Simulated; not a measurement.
## The antisite P_Ga in GaP (F-43m) at charge −1

Aim: the structure, spin and electronic states of P_Ga in GaP (F-43m) with charge −1. The model is a cell of 54 host atoms with 1 Ga taken out and 1 P put in.

Program: an electronic-structure code. Level of theory: plane-wave PAW DFT, r2SCAN and HSE06; relaxation and single points of a defect supercell at fixed charge in a uniform background. Results are calculated unless marked as measured.

## Step 1: The structure

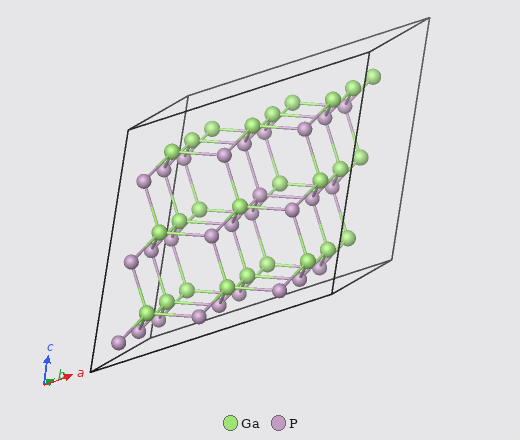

The starting structure, seen slightly off an axis (gallium green, phosphorus pink).

The cell holds 54 atoms: 26 Ga and 28 P. Cell: a = 11.565 Å, b = 11.565 Å, c = 11.565 Å, α = 60.0°, β = 60.0°, γ = 60.0°. It derives from GaP (space group F-43m). Nearest the centre at fractional (0.667, 0.333, 0.667): P47 at 0.00 Å, P24 at 2.36 Å, P40 at 2.36 Å, P28 at 2.36 Å, P22 at 2.36 Å, Ga41 at 3.85 Å, Ga11 at 3.85 Å, Ga5 at 3.85 Å. The cell carries charge −1.

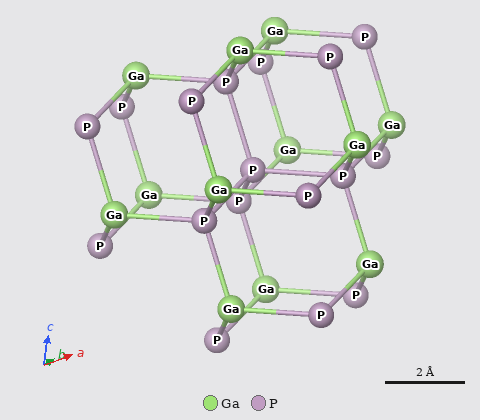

The atoms within 5 Å of the centre.

Structure file:

```xyz
54
Lattice="0.0000 8.1774 8.1774 8.1774 0.0000 8.1774 8.1774 8.1774 0.0000" Properties=species:S:1:pos:R:3 pbc="T T T"
Ga    0.0000    0.0000    0.0000
P     4.0887    4.0887    4.0887
Ga    2.7258    2.7258    0.0000
P     6.8145    6.8145    4.0887
Ga    5.4517    5.4517    0.0000
P     9.5404    9.5404    4.0887
Ga    2.7258    0.0000    2.7258
P     6.8145    4.0887    6.8145
Ga    5.4516    2.7258    2.7258
P     9.5403    6.8145    6.8145
Ga    8.1774    5.4517    2.7258
P    12.2662    9.5404    6.8145
Ga    5.4517    0.0000    5.4517
P     9.5404    4.0887    9.5404
Ga    8.1774    2.7258    5.4517
P    12.2662    6.8145    9.5404
Ga   10.9033    5.4517    5.4517
P    14.9920    9.5404    9.5404
Ga    0.0000    2.7258    2.7258
P     4.0887    6.8145    6.8145
Ga    2.7258    5.4516    2.7258
P     6.8145    9.5403    6.8145
Ga    5.4517    8.1774    2.7258
P     9.5404   12.2662    6.8145
Ga    2.7258    2.7258    5.4516
P     6.8145    6.8145    9.5403
Ga    5.4516    5.4516    5.4516
P     9.5403    9.5403    9.5403
Ga    8.1774    8.1774    5.4516
P    12.2662   12.2662    9.5403
Ga    5.4517    2.7258    8.1774
P     9.5404    6.8145   12.2662
Ga    8.1774    5.4516    8.1774
P    12.2662    9.5403   12.2662
Ga   10.9033    8.1774    8.1774
P    14.9920   12.2662   12.2662
Ga    0.0000    5.4517    5.4517
P     4.0887    9.5404    9.5404
Ga    2.7258    8.1774    5.4517
P     6.8145   12.2662    9.5404
Ga    5.4517   10.9033    5.4517
P     9.5404   14.9920    9.5404
Ga    2.7258    5.4517    8.1774
P     6.8145    9.5404   12.2662
Ga    5.4516    8.1774    8.1774
P     9.5403   12.2662   12.2662
P     8.1774   10.9033    8.1774
P    12.2662   14.9920   12.2662
Ga    5.4517    5.4517   10.9033
P     9.5404    9.5404   14.9920
Ga    8.1774    8.1774   10.9033
P    12.2662   12.2662   14.9920
Ga   10.9033   10.9033   10.9033
P    14.9920   14.9920   14.9920
```

Known beforehand: the electronic dielectric constant, 10.68, and the static one, 12.72, computed on the host (DFPT, PBEsol).

The cell's shortest repeat is 11.6 Å.

The run is spin-polarised, with the moment locked to 1 μB.

## Step 2: Relaxing the atoms, r2SCAN

Each atom starts 0.05 Å or so off its site in a random direction: a symmetric start keeps its symmetry, and would miss off-centre moves and Jahn–Teller distortions. Forces are taken on a 2×2×2 shifted mesh. The cell holds 1 electron more than the neutral one, with a uniform background that keeps it neutral on the whole. The electron count is odd, so at least one spin is unpaired; this run locks the moment at 1 μB.

Contents of qm1_M1.relax/input.yaml:

```yaml
crystal:
  lattice:
    - [0.0, 2.7258125, 2.7258125]
    - [2.7258125, 0.0, 2.7258125]
    - [2.7258125, 2.7258125, 0.0]
  atoms:
    - { symbol: Ga, position: [0.0, 0.0, 0.0] }
    - { symbol: P, position: [0.75, 0.75, 0.75] }
  supercell: [3, 3, 3]
  defects: [{ substitution: { at: 46, symbol: P } }]
total_charge: -1
basis:
  ecutwfc: 500
  xc_grid: 2
hamiltonian:
  xc: r2scan
  pseudopotentials: { kind: paw, paw: { folder: soft_1 } }
kpoints:
  mp_grid: { grid: [2, 2, 2], shift: [0.5, 0.5, 0.5] }
magnetization:
  spin_polarized: true
  initial_magnetization: 1
  spin_locking: { lock_magnetization: hard }
scf:
  occupations: { method: fixed }
  max_iter: 80
output:
  forces: true
  charged_corrections:
    epsilon: 10.68
    static_epsilon: 12.72
    defect_position: [0.666667, 0.333333, 0.666667]
relax:
  f_tol: 0.02
  max_steps: 60
  random_displacement: { amplitude: 0.05, seed: 1226 }
checkpoint:
  write: "../qm1_M1.relax.run"
  compress: false
  write_wavefunctions: true
  write_every: 100000
```

The run is started by

```sh
$ dft run input.yaml --threads 32 --pin off --max-ram 84787MiB --backend cuda --events-out ev --progress --plain --runs-dir out --max-vram 78GiB
```

Numbers of over 12 decimals in the logs are rounded to 6 here.

What it wrote:

```text
[... repeated set-up lines and file paths are left out, and long positions are rounded to six places ...]
Warning: This run holds its total moment fixed (magnetization.spin_locking.lock_magnetization: hard) and mixes its density by anderson or broyden (scf.mixing.algorithm, typed or taken by auto). [...]
Engine: dft, aarch64-unknown-linux-gnu
Pseudopotentials: kind: paw
Pseudopotential: Ga, paw, valence charge 13, recommended cutoff 500 eV (meta_gga), soft_1/Ga.paw
Pseudopotential: P, paw, valence charge 5, recommended cutoff 500 eV (meta_gga), soft_1/P.paw
Functional definition: r2SCAN
  parameter k0 = 0.174
  parameter k1 = 0.065
  parameter a1 = 4.9479
  exchange = r2scan_x(k0 = k0, k1 = k1, a1 = a1)
  correlation = r2scan_c
[...]
Crystal: 54 atoms, lattice volume = 1093.658 Å³
Basis set: ecut = 500 eV, 27725 PW (Γ), exchange–correlation on 180×180×180 points (8 copies of the dense FFT grid, shifted against one another)
Bands: 294, of which v1, the nominal top of the filled ones, is band 240 counted from 1 (239 counted from 0)
Symmetry: 1 space group operations
k-points: 4 of 8 (time reversal used)
Non-local potential: Ga, projectors of the file, l = 0: 2, l = 1: 2, l = 2: 3, l = 3: 1
Non-local potential: P, projectors of the file, l = 0: 2, l = 1: 2, l = 2: 1
PAW form: soft (Blöchl's): semilocal exchange-correlation on the pseudo side does not see the compensation charge
PAW frozen core: Ga, regenerated for the run's functional (the file was generated under x = pbe(κ = 0.804, μ = 0.219515), c = pbe(β = 0.066725))
PAW frozen core: P, regenerated for the run's functional (the file was generated under x = pbe(κ = 0.804, μ = 0.219515), c = pbe(β = 0.066725))
PAW one-centre angular grid: Ga, 590 points (default); XC on 160 Gauss nodes
PAW one-centre angular grid: P, 302 points (default); XC on 160 Gauss nodes
Initial density: superposition of atomic densities (chi_scale 0.1, normalization cell)
Starting moments: Σ|m| = 1 μB on 54 of 54 sites
Initial wavefunctions: pseudopotential atomic-orbital guess
[...]
Functional: x = r2scan, c = r2scan; τ floored in thin density (d = 2e-4 eV/Å³)
SCF iter   1: F=—  HF=-119819.838502 eV  |Δ(HF+E_count)|=         —  Δρ=2.35e-2 (↑2.27e-2 ↓2.35e-2)  dr2=2.26e1  dr2_τ=1.37e-1  dr2_m=2.19e-2  M=1.000 μB ∫|m|=1.000 μB  Hψ=7602
preconditioner: auto → Resta (q_TF=auto, 2.378 Å⁻¹)  ε∞=4.1  [insulator: Δε(μ)=0.035 eV  Ē_g=13.879 eV  n_scr=258 (ndim 8)  ℏωp=24.6 eV  f_vac=0.000  ε∞_Penn≈4.1]
spin=Collinear: Resta preconditioning applied to the charge; magnetization (m = ρ↑ − ρ↓) channel mixes plain (no charge-response kernel on spin).
SCF iter   2: F=—  HF=-119818.841732 eV  |Δ(HF+E_count)|=   9.97e-1  Δρ=1.77e-2 (↑1.77e-2 ↓1.75e-2)  dr2=1.12e1  dr2_τ=1.54e-2  dr2_m=1.15e-3  M=1.000 μB ∫|m|=1.031 μB  Hψ=2594  κ⁻¹=1.0e0(r=1)
[...]
SCF iter  11: F=-119819.453518 eV  HF=-119819.453516 eV  |Δ(HF+E_count)|=   8.99e-6  Δρ=1.22e-5 (↑1.14e-5 ↓1.22e-5)  dr2=3.92e-6  dr2_τ=3.10e-8  dr2_m=1.94e-8  M=1.000 μB ∫|m|=1.057 μB  Hψ=6829
SCF 1 converged in 11 iterations: F = -119819.453518 eV  dr2 = 3.92e-6
  greatest PAW one-centre occupation: 0.993 electrons in one spin orbital (limit 2), on the Ga atom at site 8 (counted from 0), in its partial waves of l = 2
relax step   1: F+E_penalty+E_count = -119819.45351770 eV  Δ(F+E_penalty+E_count) = +0.000e0 eV  max|allowed force component| = 9.644e-1 eV/Å  Δτ_max = 0.0000 Å  (11 SCF iters, dr2 threshold 1.00e-5 eV, accepted)
[...]
Starting moments: Σ|m| = 1 μB on 54 of 54 sites; this step starts from the density that it was given
[...]
iter 1 solved again at ethr=3.41e-5 eV; its pass at ethr=3.10e-3 eV (dr2=1.64e-1 eV) is discarded
SCF iter   1: F=—  HF=-119819.882625 eV  |Δ(HF+E_count)|=         —  Δρ=2.50e-3 (↑2.30e-3 ↓2.50e-3)  dr2=1.67e-1  dr2_τ=4.19e-2  dr2_m=5.29e-4  M=1.000 μB ∫|m|=1.056 μB  Hψ=7329
[...]
SCF 2 converged in 8 iterations: F = -119820.171815 eV  dr2 = 4.78e-6
[...]
SCF 3 converged in 9 iterations: F = -119820.335807 eV  dr2 = 2.51e-6
[...]
SCF 4 converged in 9 iterations: F = -119820.368560 eV  dr2 = 1.60e-6
[...]
SCF 5 converged in 7 iterations: F = -119820.388218 eV  dr2 = 1.48e-6
[...]
SCF 6 converged in 9 iterations: F = -119820.388760 eV  dr2 = 5.53e-8
[...]
SCF 7 converged in 9 iterations: F = -119820.389929 eV  dr2 = 3.24e-8
[...]
SCF 8 converged in 9 iterations: F = -119820.390241 eV  dr2 = 1.38e-8
[...]
SCF iter   2: F=-119820.390241 eV  HF=-119820.390241 eV  |Δ(HF+E_count)|=   4.69e-9  Δρ=4.52e-7 (↑4.52e-7 ↓4.46e-7)  dr2=8.49e-9  dr2_τ=2.49e-11  dr2_m=3.61e-11  M=1.000 μB ∫|m|=1.127 μB  Hψ=4831
SCF 9 converged in 2 iterations: F = -119820.390241 eV  dr2 = 8.49e-9
[...]
NSCF: frozen V_eff on 4 k-points
the band table was solved once a step of the walk had ended and its energy, with any forces and stress, was formed, with the checks that follow a solve (8438 applications of the Hamiltonian). They found nothing against the state; [...]
SCF converged after 2 iterations
Stability not checked: this state was not tested for a lower state beside it, because the mixer in use, unlike msr1, does not test its closes by its own steps (another_mixer; see scf.mixing.algorithm and scf.lower_state_search)
Magnetization: 1.0000 μB (240.0000 up, 239.0000 down)
Absolute magnetization: 1.1300 μB (∫|ρ↑−ρ↓|, with the PAW one-centre terms)
Spin contamination: 0.0138 ħ² per cell (⟨S²⟩ above its minimum at these occupations)
Per-site moments (μB) at R_I (Å): [(0.000520844, 0.974248), (0.00293255, 0.969781), (0.000482829, 0.974098), [... 6 left out ...]
Free energy (F): -119820.390241 eV
Harris-Foulkes:  -119820.390241 eV  (|F-HF|=6.65e-9)
Internal energy: -119820.390241 eV  (E = F + TS)
E sigma→0 (E₀):  -119820.390241 eV
Fermi energy:    8.421169 (↑ 8.421169, ↓ 8.360045) eV
--- Per-component energies (eV) ---
  E_band       = -1769.389061
  E_kinetic    = 4830.941265
  E_local      = -44308.130893  (includes V_loc(G=0)·N_el)
  E_nonlocal   = -1468.143264
  E_hartree    = 26785.874781
  E_xc         = -3413.704969
  E_vxc        = -3345.036008  (∫ρ·V_xc dr)
  E_paw        = -68032.683029  (= ΣΔE_a)
  E_vpaw       = -11211.017844  (= ΣTr[D̂ρ^β])
  E_aug_tail   = 0.000798  (compensation charges beyond the density's cutoff)
  E_vtau       = 160.247591  (kinetic-family band-sum trace: ∫τ·v_τ [+ j·A + Jᵃ·Aᵃ] dr)
  E_ewald      = -34195.021648
  E_core_change = -19.523281  (= ΣΔE_core)
  E_smearing   = -0.000000  (= −TS)
  E_closure    = 0.000000  (closes the sum)
  E_deformation_potential = -13.407290  (in the stress; not in F)
  Σ components = -119820.390241   (vs F -119820.390241, Δ=0.00e0)
--- Forces (eV/Å), atoms counted from 1 ---
  atom   1  Ga     0.00086665    -0.00191231     0.00115765
  atom   2  P      0.00023344     0.00044200    -0.00133039
  [... 2 atoms left out ...]
  atom   5  Ga     0.00139584    -0.00228606    -0.00540528
  [... 1 atom left out ...]
  [... 48 more lines of this table ...]
  max |Σ_I F_I| component: 4.83e-4 eV/Å
--- Charged-cell corrections in eV (Makov–Payne, q = -1.000 e, ε = 12.720) ---
  F (periodic)     = -119820.390241  (uncorrected; the corrections below are reported, never added to it)
  E_corr1          = +0.158677  (monopole, q²α_M/2εL)
  F Makov-Payne    = -119820.231564  (F + E_corr1; no measured alignment; for a localised charge, not one spread in a band: unchecked)
  no potential alignment in this run, which stands beside a crystal: run the host's input off dft write-host-input, and read the two finished runs by dft place-levels (neither reads a slab, a wire or a sheet, whose cell leaves a vacuum)
--- Band table (eV; the first three rows and the last of 8) ---
  k-point 0 ↑: bands = ["-8.3131", "-8.3128", "-8.3077", "-8.3021", "-8.2935", "-8.2920", "-8.2891", "-8.2812", "-8.2792", "-8.2767", [... rest cut ...]
  k-point 1 ↑: bands = ["-8.3160", "-8.3129", "-8.3087", "-8.3041", "-8.2934", "-8.2915", "-8.2892", "-8.2805", "-8.2764", "-8.2747", [... rest cut ...]
--- Relaxed structure (8 steps of the walk, 8 accepted, 0 SCFs on fresh bases) ---
  F+E_penalty+E_count = -119820.39024074 eV   max|allowed force component| = 1.809e-2 eV/Å
  atoms:
    - { symbol: Ga, position: [-0.000763, 0.001899, -0.000662] }
    - { symbol: P, position: [0.249436, 0.251552, 0.249407] }
    [... 2 atoms left out ...]
    - { symbol: Ga, position: [0.002530, 0.000380, 0.665401] }
    [... 1 atom left out ...]
  [... 48 more lines of this table ...]
```

Wall time 24 s (1 × NVIDIA GB200 with 32 threads of Arm Neoverse V2, shared host); peak memory 4.9 GiB.

The steps of the relaxation:

```csv
step,energy less that of the first step (eV),largest force component (eV/Å)
1,0.0000,0.9644
2,-0.7183,0.5014
3,-0.8823,0.3305
4,-0.9150,0.3349
5,-0.9347,0.0672
6,-0.9352,0.0698
7,-0.9364,0.0348
8,-0.9367,0.0181
```

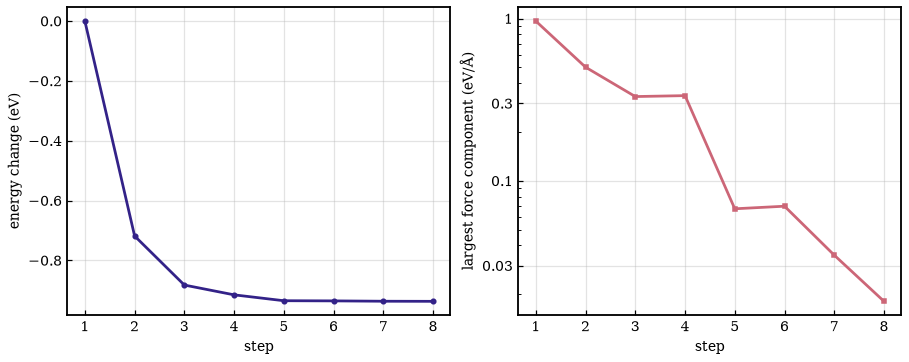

Energy and largest force along the relaxation.

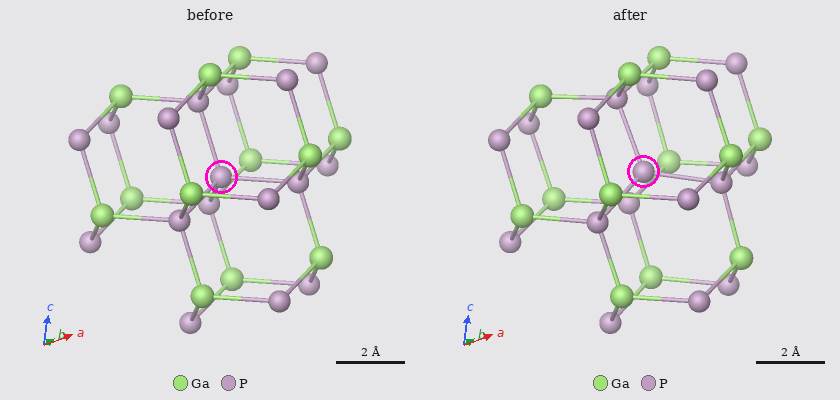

Before and after: the atoms that start within 5 Å of the centre. P47, which moves most, is ringed if it is among them.

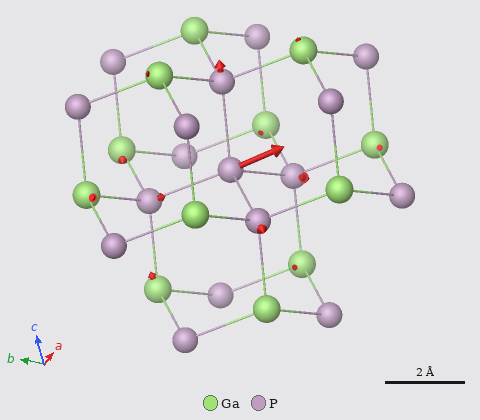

Displacements in the relaxation from the typed sites near the centre, exaggerated, the mean shift taken out; the longest in the cell stands for 0.41 Å.

The atoms that moved most (Å, from the sites as typed, ahead of the random displacement, the mean shift of all atoms taken out):

```csv
atom,dx,dy,dz,length
P47,-0.228,0.259,-0.226,0.412
P40,-0.065,0.057,0.064,0.107
P24,0.063,0.056,-0.065,0.106
P22,-0.051,-0.056,-0.053,0.092
Ga53,-0.032,-0.056,-0.032,0.072
Ga51,0.054,0.028,-0.029,0.067
Ga35,-0.029,0.028,0.054,0.067
P28,-0.041,0.033,-0.041,0.067
```

The largest force component ends at 0.0181 eV/Å, within the tolerance of 0.02 eV/Å. The energy fell by 0.94 eV, counted from the randomly displaced start.

Neighbours of P47 at the end:

```csv
atom,distance (Å)
P40,2.349
P24,2.350
P22,2.375
P28,2.706
Ga5,3.534
Ga37,3.535
Ga41,3.554
Ga43,3.863
Ga11,3.863
Ga9,3.888
Ga25,3.888
Ga45,3.901
Ga29,3.902
```

(Part 1 of 2 ends here.)

[Logs are printed without paths, hosts, clocks, repeated set-up lines and the standing remarks that a program may print on its own settings, such as how far it seeks lower states.]

[Hosts, paths, dates, database ids (printed as entryN), source tags and the programs' standing remarks are cut or masked in the printed files.]

[A defect's name tells the site on which it was built; relaxed atoms can leave that site.]

[For some hosts the program warned that the k-mesh of the response run may be too coarse for force constants and the static dielectric constant; such warnings are not shown here.]
